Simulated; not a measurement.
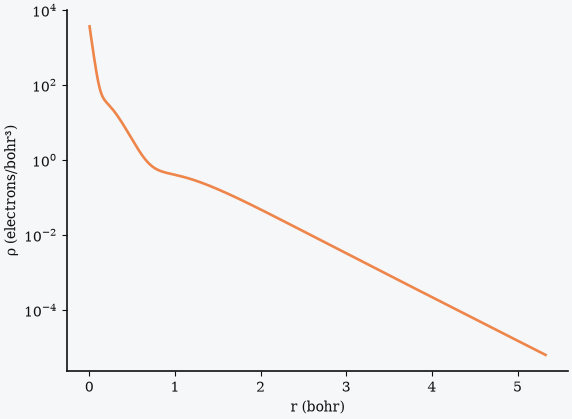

The Ar⁺ ion in the configuration [Ne] 3s2 3p5 (3p1/2: 2, 3p3/2: 3). Computed with the in-house radial solver: Dirac Kohn-Sham, PBE, spin-unpolarised, spherical densities, point nucleus.

The plot shows the electron density ρ(r) on a logarithmic scale.

**Read the plot.**

The density falls from 3700 electrons/bohr³ at the inner end (r = 0.0028 bohr) to 0.001 at r = 3.44 bohr, a common measure of the size of an atom or ion. The steps in the slope mark the shells; the radial density has its minima at 0.14 and 0.80 bohr.

The run behind this needed 0.07 s of wall time on one thread (processor not recorded).
